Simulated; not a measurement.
# CH4BCl: single points with varied inputs, part 2 of 2

Gaussian basis; the settings change from run to run. Earlier steps stand in the parts before.

## Step 7: wB97M-V/6-31G*

This run has multiplicity 3, restricted open-shell orbitals, a point charge of -1.00 e beside it, high accuracy.

in.yaml

```yaml
crystal:
  periodic: [false, false, false]
  atoms:
    - {symbol: B, position_ang: [-0.685949, -0.012792, -0.635467]}
    - {symbol: C, position_ang: [0.443202, -0.099922, 0.421345]}
    - {symbol: Cl, position_ang: [1.383585, 1.385149, 0.720886]}
    - {symbol: H, position_ang: [-1.316351, -1.011467, -0.834061]}
    - {symbol: H, position_ang: [-0.935920, 0.986304, -1.236014]}
    - {symbol: H, position_ang: [1.149417, -0.888840, 0.137698]}
    - {symbol: H, position_ang: [0.023315, -0.426333, 1.379812]}
basis:
  gaussian: {orbitals: "6-31G*", point_charges: [{charge: -1.00, position_ang: [5.379, -0.622, 0.562]}]}
magnetization: {spin_polarized: false, initial_magnetization: 2}
hamiltonian: {xc: {name: wB97M-V}}
accuracy: high
output: {forces: true}
```

Started as:

```console
$ dft run in.yaml --threads 2 --pin off --events-out ev --progress --plain --max-ram 4352MiB
```

Log (excerpt; [...] marks lines left out):

```text
Functional definition: wB97M-V
  name "wB97M-V"
  cite "Mardirossian & Head-Gordon, J. Chem. Phys. 144, 214110 (2016) doi:10.1063/1.4952647"
  cite "Becke, J. Chem. Phys. 107, 8554 (1997) doi:10.1063/1.475007"
  cite "Vydrov & Van Voorhis, J. Chem. Phys. 133, 244103 (2010) doi:10.1063/1.3521275"
  # Of w^i u^j: cxij and so on, Table III.
[...]
  gx(w, u) = 1 - cx + cx01*u + cx10*w
  gss(w, u) = css00 + css04*u^4 + css10*w + css20*w^2 + css43*w^4*u^3
  gos(w, u) = cos00 + cos10*w + (cos20 + cos21*u)*w^2 + (cos60 + cos61*u)*w^6
[...]
      + integral(e_c_pw_mod_opposite_spin*gos(b97_w_opposite, b97_u_opposite)) + vv10(b, c)
1276 factors; integrals over basis functions are off by at most 4.0e-9 eV
270 factors; integrals over basis functions are off by at most 2.1e-9 eV
[...]
mean field -14292.77770119 eV, -525.2498925261 hartree, gradient 2.4e-8 eV, S^2 2.000000; 4 other end points of the search recorded, 0 dependent functions left out
[...]
reference -14292.77770427 eV, -525.2498926392 hartree; 17, 15 occupied and 40, 42 virtual orbitals, 1276 factors
Total energy: -14292.77770427 eV, -525.2498926392 hartree
Atom 0 at    -0.685949    -0.012792    -0.635467 Å, force    -3.001886     1.608211    -3.265408 eV/Å
Atom 1 at     0.443202    -0.099922     0.421345 Å, force     3.425299    -0.566798     3.339356 eV/Å
Atom 2 at     1.383585     1.385149     0.720886 Å, force    -1.078156    -1.229968    -0.631043 eV/Å
Atom 3 at    -1.316351    -1.011467    -0.834061 Å, force     0.404473    -0.685198     0.626015 eV/Å
Atom 4 at    -0.935920     0.986304    -1.236014 Å, force     0.333000     0.219127     0.215080 eV/Å
Atom 5 at     1.149417    -0.888840     0.137698 Å, force     0.339281     0.208164    -0.540797 eV/Å
Atom 6 at     0.023315    -0.426333     1.379812 Å, force    -0.287334     0.421007     0.220691 eV/Å
Dipole moment:     0.749354    -0.059831     0.579672 e Å
```

It took 68 s on 2 threads of Arm Neoverse V1, shared host; peak memory 0.63 GiB.

Largest force 4.817 eV/Å, dipole 4.56 D.

## Step 8: LC-wPBE/cc-pVTZ-DK

Set apart from the defaults: a grid of angular degree 11.

Edit in.yaml of step 7 so:

```diff
@@ -11,6 +11,4 @@
 basis:
-  gaussian: {orbitals: "6-31G*", point_charges: [{charge: -1.00, position_ang: [5.379, -0.622, 0.562]}]}
-magnetization: {spin_polarized: false, initial_magnetization: 2}
-hamiltonian: {xc: {name: wB97M-V}}
-accuracy: high
+  gaussian: {orbitals: cc-pVTZ-DK, final_grid: {core_spheres: 5, valence_spheres: 4, degree: 11}}
+hamiltonian: {xc: {name: LC-wPBE}}
 output: {forces: true}
```

The command is unchanged.

Log (excerpt; [...] marks lines left out):

```text
Functional definition: LC-wPBE
  name "LC-wPBE"
  cite "Vydrov & Scuseria, J. Chem. Phys. 125, 234109 (2006) doi:10.1063/1.2409292"
  cite "Heyd & Scuseria, J. Chem. Phys. 120, 7274 (2004) doi:10.1063/1.1668634"
  cite "Ernzerhof & Perdew, J. Chem. Phys. 109, 3313 (1998) doi:10.1063/1.476928"
  cite "Perdew, Burke & Ernzerhof, Phys. Rev. Lett. 77, 3865 (1996) doi:10.1103/PhysRevLett.77.3865"
  parent pbe
[...]
896 factors; their error is unknown
268 factors; integrals over basis functions are off by at most 3.6e-5 eV
[...]
mean field -14336.29622643 eV, -526.8491688307 hartree, gradient 7.2e-5 eV, S^2 0.000000; 0 other end points of the search recorded, 0 dependent functions left out
[...]
reference -14336.29622644 eV, -526.8491688309 hartree; 16, 16 occupied and 134, 134 virtual orbitals, 896 factors
Total energy: -14336.29622644 eV, -526.8491688309 hartree
Relativity: scalar
Atom 0 at    -0.685949    -0.012792    -0.635467 Å, force    -0.052615     0.008120    -0.051122 eV/Å
Atom 1 at     0.443202    -0.099922     0.421345 Å, force     0.236116     0.034427     0.201160 eV/Å
Atom 2 at     1.383585     1.385149     0.720886 Å, force    -0.124081    -0.137176    -0.061597 eV/Å
Atom 3 at    -1.316351    -1.011467    -0.834061 Å, force     0.029019     0.058705     0.004373 eV/Å
Atom 4 at    -0.935920     0.986304    -1.236014 Å, force     0.011575    -0.058638     0.032717 eV/Å
Atom 5 at     1.149417    -0.888840     0.137698 Å, force    -0.095687     0.066134    -0.012324 eV/Å
Atom 6 at     0.023315    -0.426333     1.379812 Å, force    -0.004326     0.028428    -0.113207 eV/Å
Dipole moment:    -0.161325    -0.358323    -0.012836 e Å
```

It took 1.4 s on 2 threads of Arm Neoverse V1, shared host; peak memory 0.32 GiB.

Largest force 0.312 eV/Å, dipole 1.89 D.

## Step 9: RPBE/def2-TZVPP

This run has unrestricted orbitals, D3(BJ) with three-body dispersion, the search for lower states set to full.

Edit in.yaml of step 8 so:

```diff
@@ -11,4 +11,6 @@
 basis:
-  gaussian: {orbitals: cc-pVTZ-DK, final_grid: {core_spheres: 5, valence_spheres: 4, degree: 11}}
-hamiltonian: {xc: {name: LC-wPBE}}
+  gaussian: {orbitals: def2-TZVPP}
+magnetization: {spin_polarized: true, initial_magnetization: 0}
+hamiltonian: {xc: {name: RPBE}, dispersion: d3bjatm}
+scf: {lower_state_search: full}
 output: {forces: true}
```

Same command.

Log (excerpt; [...] marks lines left out):

```text
Functional definition: RPBE
  name "RPBE"
  cite "Hammer, Hansen & Nørskov, Phys. Rev. B 59, 7413 (1999) doi:10.1103/PhysRevB.59.7413"
  cite "Perdew, Burke & Ernzerhof, Phys. Rev. Lett. 77, 3865 (1996) doi:10.1103/PhysRevLett.77.3865"
[...]
879 factors; their error is unknown
[...]
mean field -14300.44673689 eV, -525.5317243898 hartree, gradient 7.1e-6 eV, S^2 0.000000; 0 other end points of the search recorded, 0 dependent functions left out
[...]
reference -14300.44677549 eV, -525.5317258084 hartree; 16, 16 occupied and 144, 144 virtual orbitals, 879 factors
Total energy: -14301.07437516 eV, -525.5547896706 hartree
Atom 0 at    -0.685949    -0.012792    -0.635467 Å, force    -0.009405     0.017812    -0.015545 eV/Å
Atom 1 at     0.443202    -0.099922     0.421345 Å, force    -0.158381    -0.088882    -0.110376 eV/Å
Atom 2 at     1.383585     1.385149     0.720886 Å, force     0.214366     0.341578     0.067093 eV/Å
Atom 3 at    -1.316351    -1.011467    -0.834061 Å, force    -0.080437    -0.136011    -0.022119 eV/Å
Atom 4 at    -0.935920     0.986304    -1.236014 Å, force    -0.023337     0.123185    -0.067006 eV/Å
Atom 5 at     1.149417    -0.888840     0.137698 Å, force     0.139583    -0.174456    -0.048485 eV/Å
Atom 6 at     0.023315    -0.426333     1.379812 Å, force    -0.082388    -0.083226     0.196438 eV/Å
Dipole moment:    -0.136059    -0.333670     0.000901 e Å
```

It took 2.9 s on 2 threads of Arm Neoverse V1, shared host; peak memory 0.32 GiB.

Largest force 0.409 eV/Å, dipole 1.73 D, ⟨S²⟩ 0.000.

## Step 10: r2SCANh/ANO-RCC-VTZP

Set apart from the defaults: charge -1, multiplicity 2, D3(BJ) dispersion, the search for lower states set to light.

Edit in.yaml of step 9 so:

```diff
@@ -11,6 +11,7 @@
 basis:
-  gaussian: {orbitals: def2-TZVPP}
-magnetization: {spin_polarized: true, initial_magnetization: 0}
-hamiltonian: {xc: {name: RPBE}, dispersion: d3bjatm}
-scf: {lower_state_search: full}
+  gaussian: {orbitals: ANO-RCC-VTZP}
+total_charge: -1
+magnetization: {spin_polarized: true, initial_magnetization: 1}
+hamiltonian: {xc: {name: r2SCANh}, dispersion: d3bj}
+scf: {lower_state_search: light}
 output: {forces: true}
```

Launched as before.

Log (excerpt; [...] marks lines left out):

```text
Warning: the engine holds no damping parameters fitted to this dispersion correction and functional, so the run takes those fitted to r2scanh beside the three-body term, which d3bj leaves out (hamiltonian.dispersion, under Limitations)
Functional definition: r2SCANh
  name "r2SCANh"
  cite "Bursch, Neugebauer, Ehlert & Grimme, J. Chem. Phys. 156, 134105 (2022) doi:10.1063/5.0086040"
  cite "Furness, Kaplan, Ning, Perdew & Sun, J. Phys. Chem. Lett. 11, 8208 (2020) doi:10.1021/acs.jpclett.0c02405"
  cite "Furness, Kaplan, Ning, Perdew & Sun, J. Phys. Chem. Lett. 11, 9248 (2020) doi:10.1021/acs.jpclett.0c03077"
  parent r2scan
[...]
1048 factors; their error is unknown
[...]
mean field -14338.72946563 eV, -526.9385887221 hartree, gradient 1.2e-5 eV, S^2 0.757027; 3 other end points of the search recorded, 0 dependent functions left out
[...]
reference -14338.72950033 eV, -526.9385899973 hartree; 17, 16 occupied and 133, 134 virtual orbitals, 1048 factors
Total energy: -14338.76002106 eV, -526.9397116133 hartree
Relativity: scalar
Atom 0 at    -0.685949    -0.012792    -0.635467 Å, force    -0.745352     0.464413    -0.846969 eV/Å
Atom 1 at     0.443202    -0.099922     0.421345 Å, force    -0.168217    -1.483653     0.397138 eV/Å
Atom 2 at     1.383585     1.385149     0.720886 Å, force     0.459786     0.528634     0.220184 eV/Å
Atom 3 at    -1.316351    -1.011467    -0.834061 Å, force    -0.162932    -0.386209    -0.003256 eV/Å
Atom 4 at    -0.935920     0.986304    -1.236014 Å, force    -0.070143     0.309647    -0.180000 eV/Å
Atom 5 at     1.149417    -0.888840     0.137698 Å, force     0.354240     0.279789     0.195837 eV/Å
Atom 6 at     0.023315    -0.426333     1.379812 Å, force     0.332617     0.287380     0.217066 eV/Å
Dipole moment:     0.892305     0.221838     0.726552 e Å
```

Run time: 17 s. Hardware: 2 threads of Arm Neoverse V1, shared host; peak memory 0.45 GiB.

Largest force 1.545 eV/Å, ⟨S²⟩ 0.757.

## Step 11: The runs in one table

```tsv
level	charge	multiplicity	geometry	functions	energy (eV)	time
PBE0-DH/cc-pVTZ-DK	0	3	relaxed	150	-14328.736	22 s
PBEsol/cc-pVDZ	1	2	shaken	66	-14254.380	1.6 s
r2SCAN0/def2-TZVPP	0	1	relaxed	160	-14299.253	4 s
r2SCAN0/cc-pVTZ-DK	0	1	scaled	150	-14332.931	2.7 s
LC-wPBE/def2-TZVPP	0	1	shaken	160	-14330.151	2.2 s
wB97M-V/6-31G*	0	3	relaxed, point charge	57	-14292.778	68 s
LC-wPBE/cc-pVTZ-DK	0	1	relaxed	150	-14336.296	1.4 s
RPBE/def2-TZVPP	0	1	relaxed	160	-14301.074	2.9 s
r2SCANh/ANO-RCC-VTZP	-1	2	relaxed	150	-14338.760	17 s
```

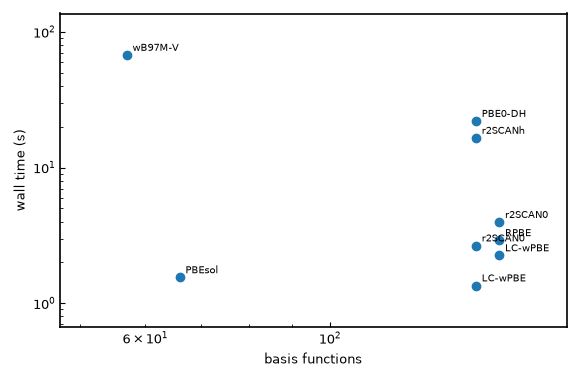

Wall time against the number of basis functions (shared host).

## Step 12: Results

This closing draws on all 2 parts.

```
                                         quantity                      value
                                             runs                          9
                                         quickest  LC-wPBE/cc-pVTZ-DK, 1.4 s
                                          slowest       wB97M-V/6-31G*, 68 s
spread of total energies, same state and geometry                    37.0 eV
                  dipole, same state and geometry             1.73 to 1.91 D
```

In words: wB97M-V/6-31G* took 50 times as long as LC-wPBE/cc-pVTZ-DK. The jobs differ in tasks and options as well as level. Total energies at one charge and spin differ by 37 eV between levels, so only differences within one level mean anything. Some of these runs are scalar-relativistic and others not, which shifts the totals of all-electron atoms past neon by eV; core potentials, where a basis has them, take the core out of the total altogether. At the PBE0-D4/def2-TZVP geometry and in the same state, runs without warnings or point charges leave forces up to 0.41 eV/Å (RPBE/def2-TZVPP), against 10.4 eV/Å where the atoms were moved. At that geometry and state the dipole changes by 10 % between the lowest and highest value.
